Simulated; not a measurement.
System: LuNi2B2C (I4/mmm), space group I4/mmm.

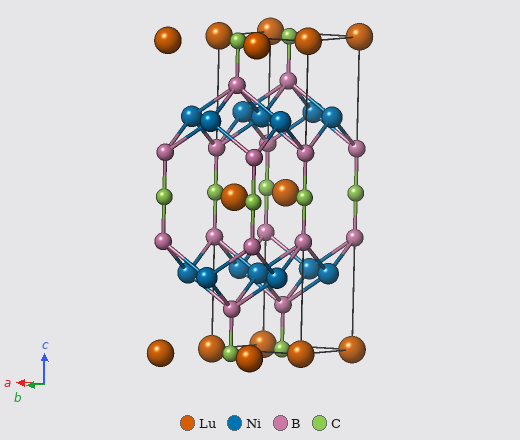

The structure (lutetium orange, nickel blue, boron pink, carbon green). 1×2×1 conventional cells are drawn. Some periodic images of atoms are drawn too.

```xyz
6
Lattice="-1.7140 1.7140 5.2332 1.7140 -1.7140 5.2332 1.7140 1.7140 -5.2332" Properties=species:S:1:pos:R:3 pbc="T T T"
Lu    0.0000    0.0000    0.0000
Ni    0.0000    1.7140    2.6166
Ni    1.7140    0.0000    2.6166
B     0.0000    0.0000    3.7434
B     0.0000    0.0000    6.7230
C     0.0000    0.0000    5.2332
```

Method: DFT PBEsol, scalar-relativistic, plane waves, PAW. Settings: cutoff 420 eV, 16×16×16 k-mesh, Methfessel-Paxton occupations, smearing width 0.2 eV, 24×24×24 scattering mesh, 4×4×4 q-mesh, PAW set soft 2. This run has no spin polarisation, although Ni can carry a moment.

**Question.** Give the Eliashberg function α²F against phonon energy at this level of theory.

λ = 2∫α²F(ω)/ω dω weights soft modes most: the lower half of the spectrum holds 89 % of the area but 97 % of λ. The coupling constant from the curve is λ = 0.90; modes below 19.8 meV give half. The most distinct maxima of the Eliashberg function α²F (α²F) lie at 9.6, 13.4, 58.2, 60.8 and 105.6 meV, the highest at 58.2 meV.

The Eliashberg function α²F has structure finer than the step of the table below, so its rows give means over 10 meV, whole bins alone (the curve runs from 0.64 to 163 meV). Peaks (meV: height): α²F 9.6: 0.267, 13.4: 0.45, 28.8: 0.194, 58.2: 0.984, 60.8: 0.583, 105.6: 0.538, 161.9: 0.144; α²F tr 9.6: 0.336, 13.4: 0.424, 58.2: 1.10, 105.6: 0.482, 161.9: 0.240.

Eliashberg function α²F against phonon energy; means over each step:

| phonon energy (meV) | α²F | α²F tr |
| --- | --- | --- |
| 10 | 0.192 | 0.196 |
| 20 | 0.220 | 0.210 |
| 30 | 0.113 | 0.108 |
| 40 | 0.0527 | 0.0542 |
| 50 | 0.132 | 0.134 |
| 60 | 0.444 | 0.492 |
| 70 | 0 | 0 |
| 80 | 0 | 0 |
| 90 | 0 | 0 |
| 100 | 0.0348 | 0.0319 |
| 110 | 0.0803 | 0.0675 |
| 120 | 0 | 0 |

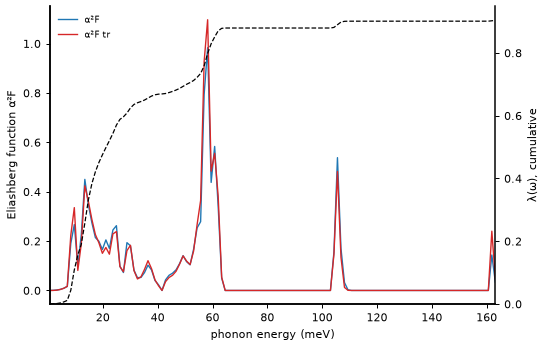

Eliashberg function α²F, plotted against phonon energy. The dashed line is the running λ.

The run (DFPT phonons and electron-phonon coupling, PBEsol, LuNi2B2C, 6 atoms, k-mesh 16×16×16, cutoff 420 eV, q-mesh 4×4×4, dense mesh 24×24×24) took 9.8 min on 1 × NVIDIA GB200 (shared by up to 2 runs) with 16 threads of Arm Neoverse V2, shared host.

[Logs are printed without paths, hosts, clocks, repeated set-up lines and the standing remarks that a program may print on its own settings, such as how far it seeks lower states.]

[Hosts, paths, dates, database ids (printed as entryN), source tags and the programs' standing remarks are cut or masked in the printed files.]
